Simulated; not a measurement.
# ZnO (P6_3mc): C_Zn, q = +1, part 2 of 2

Wanted: the geometry of C_Zn at charge +1 in ZnO (P6_3mc), and the states that it brings. We take a cell of 72 host atoms with 1 Zn taken out and 1 C put in.

Plane-wave PAW DFT, r2SCAN; relaxation and single points of a defect supercell at fixed charge in a uniform background.

So far: The structure; Geometry, r2SCAN.

## 2. Geometry, r2SCAN (continued)

Level of this step: plane-wave PAW DFT, r2SCAN; relaxation of all atoms of a defect supercell at fixed charge in a uniform background; PAW set soft_1.

The steps of the relaxation:

```csv
step,energy less that of the first step (eV),largest force component (eV/Å)
1,0.0000,2.1212
2,-1.5608,1.9738
3,-3.1647,2.3050
4,-4.4426,2.2538
5,-4.2338,9.1397
6,-5.0215,1.8979
7,-5.3287,0.8201
8,-5.5712,0.3356
9,-5.5757,0.4402
10,-5.5867,0.0245
11,-5.5867,0.0251
12,-5.5869,0.0121
```

Relaxation step 5 was tried and not accepted.

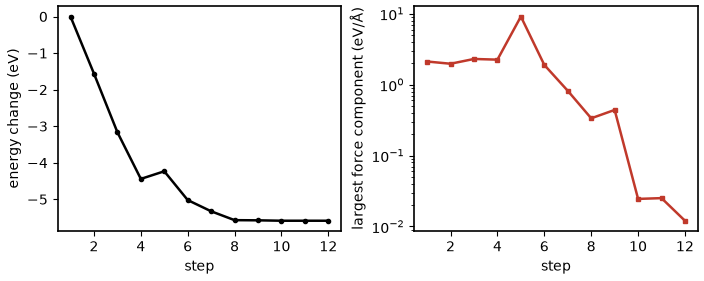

Energy and largest force along the relaxation.

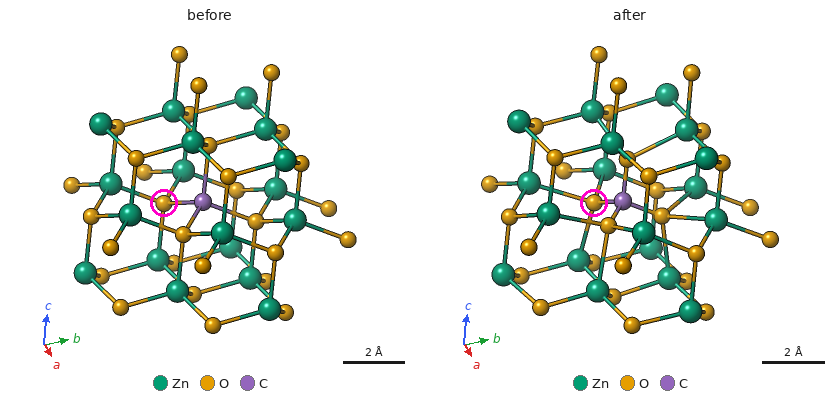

Before and after: the atoms that start within 5 Å of the centre. O11, which moves most, is ringed if it is among them.

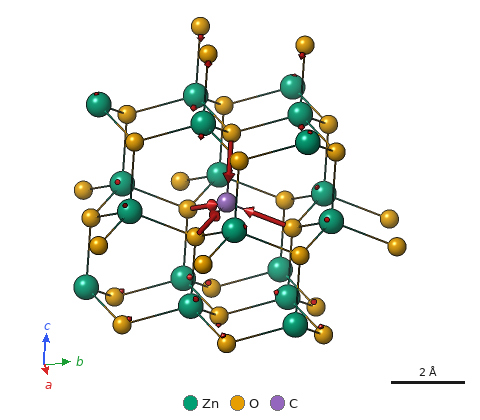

Displacements in the relaxation from the typed sites near the centre, exaggerated, the mean shift taken out; the longest in the cell stands for 0.55 Å.

The atoms that moved most (Å, from the sites as typed, ahead of the random displacement, the mean shift of all atoms taken out):

```csv
atom,dx,dy,dz,length
O11,0.448,0.259,0.172,0.545
O43,-0.001,-0.516,0.172,0.544
O35,-0.442,0.256,0.172,0.539
O40,-0.002,0.002,-0.521,0.521
O15,0.015,0.009,-0.091,0.093
O39,-0.016,0.008,-0.088,0.090
O47,0.001,-0.018,-0.088,0.090
Zn13,-0.009,-0.007,-0.080,0.081
```

The largest force component ends at 0.0121 eV/Å, within the tolerance of 0.02 eV/Å. The energy fell by 5.59 eV, counted from the randomly displaced start.

Neighbours of C38 at the end:

```csv
atom,distance (Å)
O11,1.426
O43,1.429
O35,1.439
O40,1.446
Zn13,3.138
Zn45,3.142
Zn37,3.146
Zn9,3.162
Zn41,3.162
Zn33,3.162
```

Among the atoms that came to bonding distance: O11–C38 1.43 Å (from 1.97); O35–C38 1.44 Å (from 1.97); O40–C38 1.45 Å (from 1.98).

## 3. Single point on the relaxed structure

Defect states can disperse in a cell of this size, so the energy is taken again at a 2×2×2 shifted mesh, on the relaxed structure. This run also reports how far each state near the gap is spread, and the spin density at the nuclei.

The sampling is now a 2×2×2 shifted mesh.

Input file qp1_M1.point/input.yaml:

```yaml
crystal:
  checkpoint: "../qp1_M1.relax.run"
  host: checkpoint
total_charge: 1
basis:
  ecutwfc: 500
  xc_grid: 2
hamiltonian:
  xc: r2scan
  pseudopotentials: { kind: paw, paw: { folder: soft_1 } }
kpoints:
  mp_grid: { grid: [2, 2, 2], shift: [0.5, 0.5, 0.5] }
magnetization:
  spin_polarized: true
  initial_magnetization: 1
  spin_locking: { lock_magnetization: hard }
scf:
  occupations: { method: fermi_dirac, width: 0.01 }
  max_iter: 80
output:
  forces: true
  eigenvalues: true
  charged_corrections:
    epsilon: [5.3, 5.3, 5.34]
    static_epsilon: [10.07, 10.07, 10.93]
    defect_position: [0.444444, 0.555556, 0.500209]
  eigenstates: { localisation: true }
  populations: true
  efg: {}
  band_densities: [{ bands: [v1, v1] }, { bands: [c1, c1] }]
  write_density: true
  write_potential: true
  volumetric_format: npy
checkpoint:
  read: "../qp1_M1.relax.run"
  write: "../qp1_M1.point.run"
  compress: false
  write_wavefunctions: false
  write_every: 100000
```

The run is started by

```console
dft run input.yaml --threads 4 --pin off --max-ram 15073MiB --backend cpu --events-out ev --progress --plain --runs-dir out
```

Numbers of over 12 decimals in the logs are rounded to 6 here.

Log:

```text
[...]
crystal.checkpoint: the structure is that of <dir>, a `relax` run, at its step 12: its result, under r2scan at a charge of 1 e; 72 atoms read, 0 with a starting moment; crystal.structure_sha256 for this input is
[...]
Crystal: 72 atoms, lattice volume = 850.248 Å³
Basis set: ecut = 500 eV, 21561 PW (Γ), exchange–correlation on 144×144×160 points (8 copies of the dense FFT grid, shifted against one another)
Bands: 392, of which v1, the nominal top of the filled ones, is band 320 counted from 1 (319 counted from 0)
Symmetry: 1 space group operations
[...]
k-points: 4 of 8 (time reversal used)
[...]
Stability of the state it starts from, as read at its close in the collinear treatment: not read, because the mixer in use, unlike msr1, does not test its closes by its own steps (another_mixer); its run was given moments
Starting moments: Σ|m| = 1 μB on 72 of 72 sites; this step starts from the density that it was given
[...]
SCF iter  10: F=-137147.101228 eV  HF=-137147.101228 eV  |F-HF|=7.89e-9  |Δ(HF+E_count)|=   2.07e-8  Δρ=9.47e-7 (↑8.67e-7 ↓9.47e-7)  dr2=1.94e-8  dr2_τ=2.33e-10  dr2_m=4.16e-10  M=1.000 μB ∫|m|=1.025 μB  ethr=1.21e-11  ⟨swp⟩=7.0  Hψ=18114  notcnv=0
SCF 1 converged in 10 iterations: F = -137147.101228 eV  dr2 = 1.94e-8
[...]
this state was not tested for a lower state beside it, because the mixer in use, unlike msr1, does not test its closes by its own steps (another_mixer; see scf.mixing.algorithm and scf.lower_state_search)
SCF converged after 10 iterations
Magnetization: 1.0000 μB (320.0000 up, 319.0000 down)
Absolute magnetization: 1.0423 μB (∫|ρ↑−ρ↓|, with the PAW one-centre terms)
[...]
Per-site moments (μB) at R_I (Å): [(0.00154711, 0.808061), (0.00188792, 0.813316), (0.010211, 0.799937), [... 69 left out ...]
Free energy (F): -137147.101228 eV
[...]
Internal energy: -137147.101228 eV  (E = F + TS)
E sigma→0 (E₀):  -137147.101228 eV
Fermi energy:    8.924419 (↑ 9.543207, ↓ 7.698712) eV
[...]
--- Forces (eV/Å), atoms counted from 1 ---
  atom   1  Zn    -0.00513098    -0.00391543     0.00260343
  atom   2  Zn     0.01022220    -0.00509402     0.00107139
  [... 8 atoms left out ...]
  atom  11  O     -0.00955604    -0.02814269     0.00891992
  [... 1 atom left out ...]
  atom  13  Zn    -0.01757632     0.00284940     0.01026141
  [... 19 atoms left out ...]
  atom  33  Zn    -0.01327615     0.01029556    -0.01264545
  [... 1 atom left out ...]
  atom  35  O     -0.03803421     0.02198306     0.01545703
  [... 1 atom left out ...]
  atom  37  Zn     0.00144286     0.00758909     0.01014608
  atom  38  C      0.02656917     0.00742048     0.01010117
  [... 1 atom left out ...]
  atom  40  O      0.00790711    -0.02186482    -0.05465986
  atom  41  Zn    -0.00914965     0.00265867    -0.00274563
  [... 1 atom left out ...]
  atom  43  O      0.02678988     0.00593437    -0.00423152
  [... 1 atom left out ...]
  atom  45  Zn    -0.00813157    -0.00022982     0.01626338
  [... 27 atoms left out ...]
  max |Σ_I F_I| component: 2.59e-3 eV/Å
--- PAW observables at the nuclei: V_zz in 10²¹ V/m², potentials from the cell's mean, atoms counted from 1 ---
  [... 20 lines on atoms farther from the defect left out ...]
  atom  11  O  V_zz =   +15.367685   η = 0.0204   by run symmetry: allowed
            electrostatic potential = -622.833158 V   contact ρ = 2156.137967 e/Å³   contact ρ_s (e/Å³): all electrons +0.503740, valence +0.497993
  [... 2 lines on atoms farther from the defect left out ...]
  atom  13  Zn V_zz =    +6.458142   η = 0.3588   by run symmetry: allowed
[...]
atom  33  Zn V_zz =    +6.900586   η = 0.1532   by run symmetry: allowed
[...]
atom  35  O  V_zz =   +15.466682   η = 0.0225   by run symmetry: allowed
[...]
atom  37  Zn V_zz =    +6.678278   η = 0.3562   by run symmetry: allowed
[...]
atom  38  C  V_zz =    -0.126388   η = 0.9831   by run symmetry: allowed
[...]
atom  40  O  V_zz =   +15.445961   η = 0.0040   by run symmetry: allowed
[...]
atom  41  Zn V_zz =    +7.076801   η = 0.1742   by run symmetry: allowed
[...]
atom  43  O  V_zz =   +15.368433   η = 0.0202   by run symmetry: allowed
[...]
atom  45  Zn V_zz =    +6.561417   η = 0.3597   by run symmetry: allowed
[...]
F Makov-Payne    = n/a  (the rows are of the electrons' constant alone; dft place-levels tells what screens the charge)
[...]
--- Band table (eV; the first three rows and the last of 8) ---
[...]
[... further k-points left out ...]
--- Löwdin populations: 72 sites ---
  site symbol       q [e]    m [muB]
     0     Zn     10.5255     0.0125
     1     Zn     10.5317     0.0131
  [... 8 atoms left out ...]
    10      O      6.8192     0.0095
  [... 1 atom left out ...]
    12     Zn     10.5372     0.0160
  [... 19 atoms left out ...]
    32     Zn     10.5457     0.0213
  [... 1 atom left out ...]
    34      O      6.8278     0.0104
  [... 1 atom left out ...]
    36     Zn     10.5378     0.0165
    37      C      3.2030     0.0054
  [... 1 atom left out ...]
    39      O      6.8393     0.0077
    40     Zn     10.5438     0.0195
  [... 1 atom left out ...]
    42      O      6.8215     0.0095
  [... 1 atom left out ...]
    44     Zn     10.5369     0.0160
  [... 27 atoms left out ...]
  spilling = 0.009097 (of n_electrons = 639.000000)
--- Band densities, each state counted as filled ---
  window                                       electrons  max residual (eV)  cut levels
  bands: [v1, v1]                    1.000000 + 1.000000             1.8e-4           0
  bands: [c1, c1]                    1.000000 + 1.000000             2.0e-4           0
```

It took 8.8 min on 4 threads of Arm Neoverse V1, shared host; peak memory 8.2 GiB.

Under r2SCAN at a 2×2×2 shifted mesh the largest force component on this structure is 0.05 eV/Å.

From eigenstates.tsv, first k-point; energies on the run's zero. The participation number counts the atoms that a state is spread over, of 72; bands count from 0.

```csv
spin,band,energy (eV),occupation,participation,largest share on,share
down,313,6.300,1.00,46.6,O4,0.05
down,314,6.356,1.00,44.0,O55,0.04
down,315,6.372,1.00,45.0,O52,0.05
down,316,6.406,1.00,44.5,O39,0.06
down,317,6.498,1.00,51.6,O52,0.04
down,318,6.614,1.00,42.5,O55,0.05
down,319,9.234,0.00,67.0,Zn30,0.02
down,320,9.984,0.00,53.3,Zn14,0.04
down,321,10.149,0.00,57.6,Zn62,0.03
down,322,10.400,0.00,65.1,Zn46,0.03
down,323,10.912,0.00,52.1,Zn13,0.04
up,314,6.339,1.00,43.9,O55,0.04
up,315,6.355,1.00,44.9,O52,0.05
up,316,6.389,1.00,44.6,O39,0.06
up,317,6.480,1.00,51.7,O52,0.04
up,318,6.597,1.00,42.5,O55,0.05
up,319,9.182,1.00,66.2,Zn30,0.02
up,320,9.927,0.00,52.8,Zn14,0.04
up,321,10.104,0.00,57.3,Zn62,0.03
up,322,10.354,0.00,64.9,Zn46,0.03
up,323,10.863,0.00,52.0,Zn13,0.04
up,324,10.994,0.00,55.4,Zn30,0.04
```

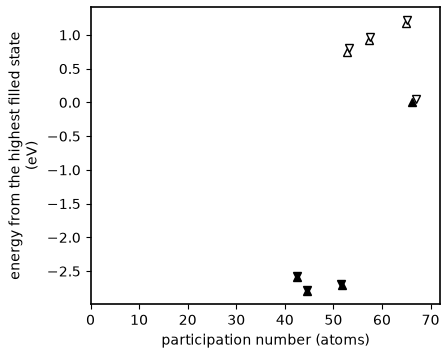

States next to the filling edge at the first k-point: energy against spread. Filled marks are occupied, open marks empty; triangles up and down are the spins.

Löwdin populations of the atoms near the centre, and their excess over far atoms of the same element, which can also hold differences between inequivalent host sites (the log counts sites from 0):

```csv
atom,distance from the centre (Å),electrons,excess
C38,0.01,3.203,-
O43,1.43,6.821,-0.486
O11,1.43,6.819,-0.488
O35,1.43,6.828,-0.480
O40,1.45,6.839,-0.468
Zn13,3.15,10.537,0.007
Zn45,3.15,10.537,0.006
Zn37,3.15,10.538,0.007
```

The atoms' spheres hold 0.43 of the 1 μB, none over 0.02 μB.

Contact couplings A = (2/3) μ0 ge μB gN μN ρs / (2S h), for each element's most abundant magnetic isotope:

```csv
atom,isotope,distance from the centre (Å),contact spin density (e/Å³),A (MHz)
O51,17O,4.98,0.695,-62.5
O27,17O,4.97,0.685,-61.5
O59,17O,4.97,0.683,-61.3
Zn30,67Zn,3.23,1.27,52.9
Zn62,67Zn,3.22,1.26,52.5
O35,17O,1.43,0.582,-52.3
Zn70,67Zn,3.23,1.23,51.1
Zn6,67Zn,3.24,1.22,50.8
Zn46,67Zn,3.23,1.17,48.4
Zn14,67Zn,3.24,1.16,48.3
```

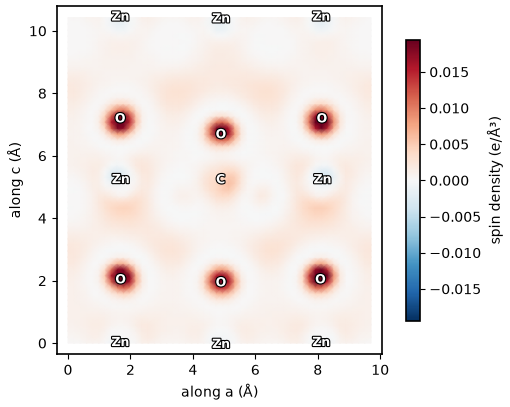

Spin density in the ac plane at fractional y = 0.556, through the centre, with atoms of Zn and O and C within 0.45 Å of it.

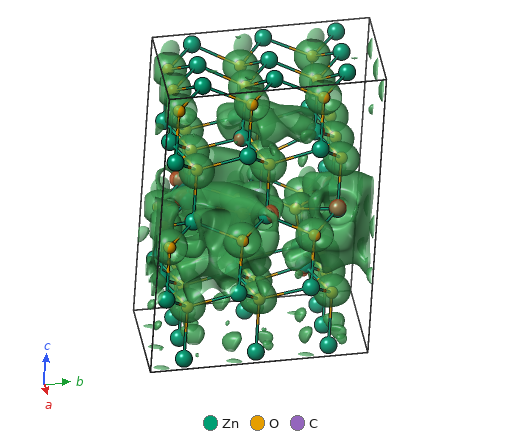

Surfaces of spin density = ±0.0018 e/Å³, which hold about 50 % of the integral of its size. The two colours are the two signs.

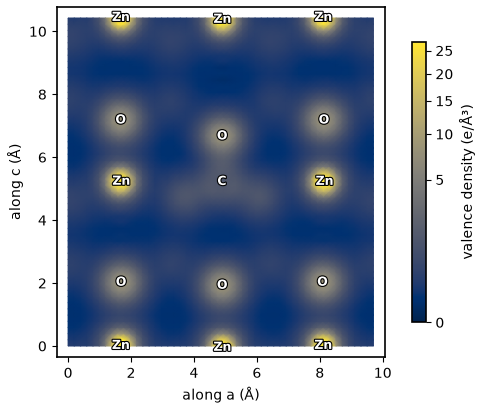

Valence density in the ac plane at fractional y = 0.556, through the centre, with atoms of Zn and O and C within 0.45 Å of it. It is the smooth field of the valence electrons, not physical close to the nuclei. The colour scale is stretched toward low values.

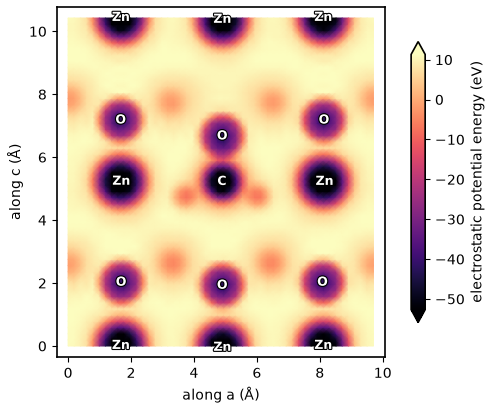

Electrostatic potential energy in the ac plane at fractional y = 0.556, through the centre, with atoms of Zn and O and C within 0.45 Å of it. With pseudopotentials it is smooth inside the atoms' cores, unlike the true potential.

From the caveats of place-levels on the r2SCAN run of this state at a 2×2×2 shifted mesh, each cut to its opening words:

- charge +1 (1 μB): how wide its charge is, is not read beside other atoms or cores, and a band state would take no correction
- charge +1 (1 μB): a band-filling correction moves a carrier to the host's band edge, which changes its energy by -0.366 eV
- charge +1 (1 μB): its alignment with the host at atomic sites is doubtful: the mean over the far sites moves by -0.0501 eV from their farther parts to their nearer, more than [...]
- charge +1 (1 μB): its displacements don't fall off away from the defect: farther atoms stand 0.021 Å off the host's places
- charge +1 (1 μB): its moments are held at its close (magnetization.spin_locking), by a field of 0.259 eV a Bohr magneton, and its energy and levels are of the state that this [...]
- charge +1 (1 μB): flagged: stability check not made

## 4. Summary of results

```yaml
charge: +1
total_moment: 1.00 μB, locked in the input
energy_gained_in_the_first_finished_relaxation_of_this_state_as_set_up: 5.59 eV, from the randomly displaced start
largest_displacement_from_the_ideal_sites: 0.55 Å
neighbours_of_c38: O 1.43, O 1.43, O 1.44, O 1.45, Zn 3.14, Zn 3.14, Zn 3.15, Zn 3.16, Zn 3.16, Zn 3.16 Å
move_of_c38_off_its_site: 0.01 Å
states_at_the_filling_edge: highest filled above lowest empty
```

What this shows: At charge +1 the cell relaxes by 5.59 eV from its start (a figure that depends in part on that start) in its first finished relaxation; after the last one (r2SCAN) atoms stand up to 0.55 Å from the ideal sites. place-levels (r2SCAN) holds charge +1 at 1 μB, and puts (+2/+1) at 1.26 eV (with band filling) and (+1/0) at 2.57 eV (with band filling) (no change of the lowest state) above the valence top, with a gap of 1.23 eV. The energy fell by 5.587 eV from the randomly displaced start; against the sites as typed, O11 ends farthest off, by 0.55 Å, once the mean shift is taken out. Against a neutral run at the same places, place-levels reads the difference in charge as wide (3.26 Å where it is widest against the cell, wide from 1.46 Å); the carrier so read can be that of either run. Under r2SCAN at a 2×2×2 shifted mesh, the highest filled level lies above the lowest empty one, over k-points or spin channels, under a smearing of 0.01 eV. Under r2SCAN at a 2×2×2 shifted mesh, the place-levels run that reads this state adds a band-filling term of -0.37 eV, which it does where it finds carriers beyond a band edge of the host. Under r2SCAN the spin or a carrier reads as spread out; as far as it is, those hyperfine couplings shrink as the cell grows and aren't those of a centre alone. What this leaves open: r2SCAN makes the gap too small and tends to spread out bound carriers.

[Logs are printed without paths, hosts, clocks, repeated set-up lines and the standing remarks that a program may print on its own settings, such as how far it seeks lower states.]

[Hosts, paths, dates, database ids (printed as entryN), source tags and the programs' standing remarks are cut or masked in the printed files.]

[A defect's name tells the site on which it was built; relaxed atoms can leave that site.]

[For some hosts the program warned that the k-mesh of the response run may be too coarse for force constants and the static dielectric constant; such warnings are not shown here.]
